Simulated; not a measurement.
In doubt: one-shot GW on d or f shells is unsure, so the values of those runs are not to be relied on.

FeS2 (Marcasite), computed twice by G0W0.

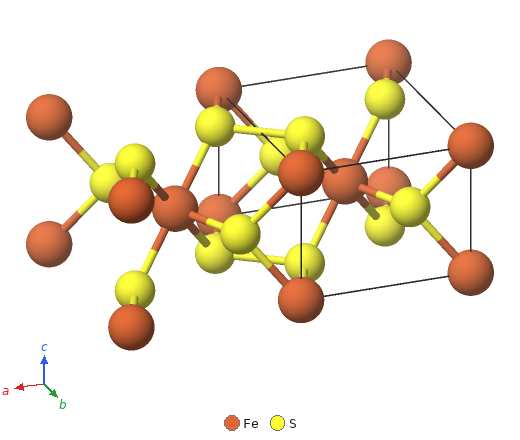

The structure (iron orange, sulfur yellow). 2×1×1 cells are drawn. Some periodic images of atoms are drawn too.

The database entry behind the starting cell differs from later determinations by our own check (an axis about 0.6 % short against later determinations), so it need not match the best structure at ambient conditions.

Symmetry: Pnnm, No. 58, orthorhombic system. The conventional cell has a = 4.440 Å, b = 5.390 Å, c = 3.370 Å, α = 90.00°, β = 90.00°, γ = 90.00°. Nearest to Fe lie 6 S at 2.21 to 2.24 Å. Nearest to S lie 3 Fe at 2.21 to 2.24 Å and 1 S at 2.25 Å. Farther neighbours and most contacts between anions are not listed.

```yaml
crystal:
  lattice:
    - [4.44000, 0.00000, 0.00000]
    - [0.00000, 5.39000, 0.00000]
    - [0.00000, 0.00000, 3.37000]
  atoms:
    - { symbol: Fe, position: [0.00000, 0.00000, 0.00000] }
    - { symbol: Fe, position: [0.50000, 0.50000, 0.50000] }
    - { symbol: S, position: [0.20300, 0.37500, 0.00000] }
    - { symbol: S, position: [0.29700, 0.87500, 0.50000] }
    - { symbol: S, position: [0.79700, 0.62500, 0.00000] }
    - { symbol: S, position: [0.70300, 0.12500, 0.50000] }
```

The cell and positions come from the Crystallography Open Database and are kept as given unless a step says otherwise. PAW set soft_2, made with PBE.

The first (start PBE, 4×4×6 mesh, 638 empty bands, screening to 230 eV; 1 × NVIDIA H100 80GB HBM3 (shared by 6 runs) with 3 threads of AMD EPYC 7R13 (Zen 3), shared host) gave, on its mesh: starting gap 0.92 eV, G0W0 gap 0.71 eV, RPA ε∞ (mean) 19.56, 3.3 min.

The second changes empty bands from 638 to 296 and screening cutoff (eV) from 230.0 to 138. What does it give?

It gave: starting gap 0.92 eV, G0W0 gap 0.76 eV, RPA ε∞ (mean) 19.62, 58 s. The G0W0 gap moves by +0.05 eV, +0.00 eV from the start and +0.05 eV from the correction.

Limits: not at the basis limit; no spin polarisation; d states lean on the start; coarse k mesh.

[Paths, hosts, dates, memory and timing lines, banners, echoed tables and standing remarks are left out of the program output.]

[Logs are printed without paths, hosts, clocks, repeated set-up lines and the standing remarks that a program may print on its own settings, such as how far it seeks lower states.]

[Runs of the session that timed out or met a known fault of the program may be left out.]

[Cells called generated may have been cut or substituted from an entry of the Crystallography Open Database or the Materials Project.]

[Hosts, paths, dates, database ids (printed as entryN), source tags and the programs' standing remarks are cut or masked in the printed files.]
